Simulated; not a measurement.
# Density of states and valence spectrum of Cs

Cs (space group Im3̄m, No. 229); a = 6.067 Å. Computed with r²SCAN (a plane-wave cutoff of 500 eV and 10 × 10 × 10 k-points); the density of states was taken on 14 × 14 × 14 k-points. Each shell's density of states is weighted with its atomic cross section and its angular factor (linearly polarised light, analyser at 30°) and broadened (Gaussian of 0.35 eV, Lorentzian of 0.1 eV growing by 0.05 eV per eV of depth).

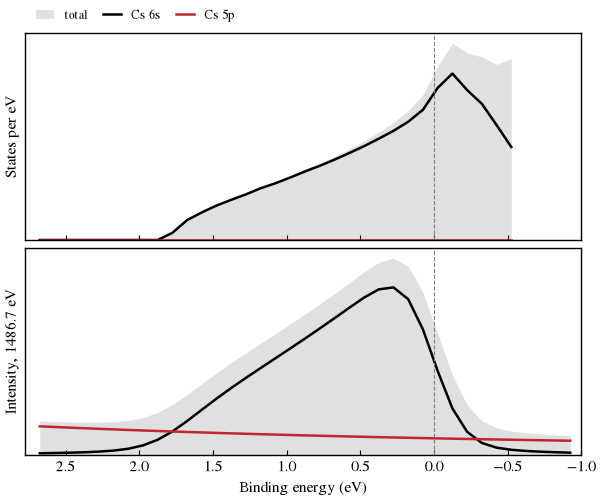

Nearly all filled states in the plot are Cs 6s. In the plot the spectrum has its maximum at 0.3 eV (Cs 6s, 87 %). Other strong lines lie outside the plot: Cs 5p at 11.3 eV and Cs 5s at 24.8 eV. Spin–orbit coupling, left out here, splits the Cs 5p line. With the lifetime broadening chosen here, their tails reach into the plot and count in the shares.

Measured spectra hold satellites and a background too, and their peaks are shifted by self-energy effects. Spin–orbit coupling is left out; it splits the Cs 5p level in two, over 1 eV apart.

The run (SCF, fields at the nuclei and DOS, r2SCAN, Cs, 1 atom, k-mesh 10×10×10, cutoff 500 eV, dense mesh 14×14×14) took 21 s on 2 threads of AMD EPYC 7R43 (Zen 3), shared host.
